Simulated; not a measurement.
# Zone-centre vibrations of ZnS

ZnS, cubic, space group F4̄3m (No. 216), with a = 5.389 Å. Zone-centre modes computed with r²SCAN from displaced atoms in supercells that cover a 6 × 6 × 6 mesh of wavevectors (a plane-wave cutoff of 500 eV and 6 × 6 × 6 k-points for the unit cell), at the computed lattice constants. Each line is drawn with a width of 8 cm⁻¹, chosen for the plot; the lines are those of transverse modes, and the longitudinal ones of polar modes lie higher.

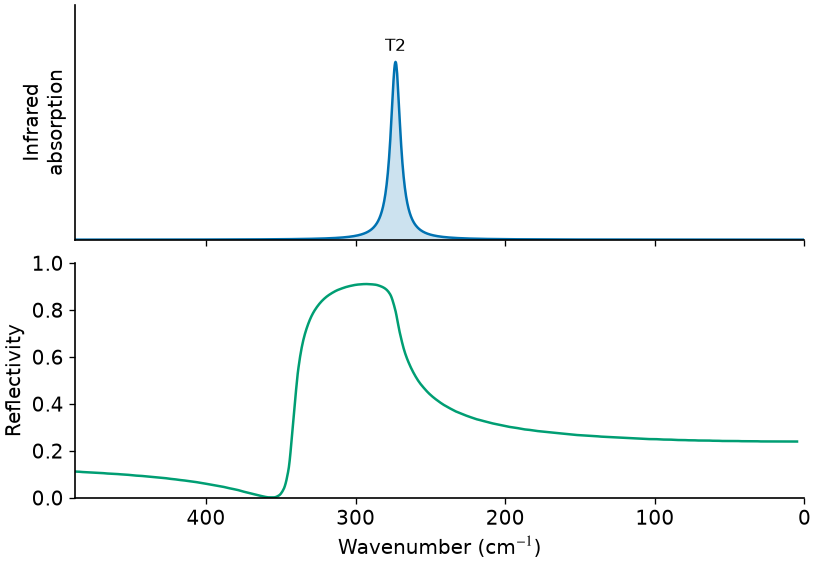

With two atoms in the primitive cell there are 3 optical modes. The two transverse ones lie at 273.3 cm⁻¹; the longitudinal one is lifted by its electric field. More than 80 % of the light is reflected from about 275 to 325 cm⁻¹: the reststrahlen band. The reflectivity treats each mode as an oscillator whose damping is assumed to be 2 % of its frequency.

The run (finite-displacement phonons and thermal conductivity, r2SCAN, ZnS, 2 atoms in the unit cell, k-mesh 6×6×6, cutoff 500 eV, q-mesh 6×6×6, third-order supercell 3×3×3, dense mesh 19×19×19) took 3.4 min on 1 × NVIDIA GB200 with 18 threads of Arm Neoverse V2, shared host.
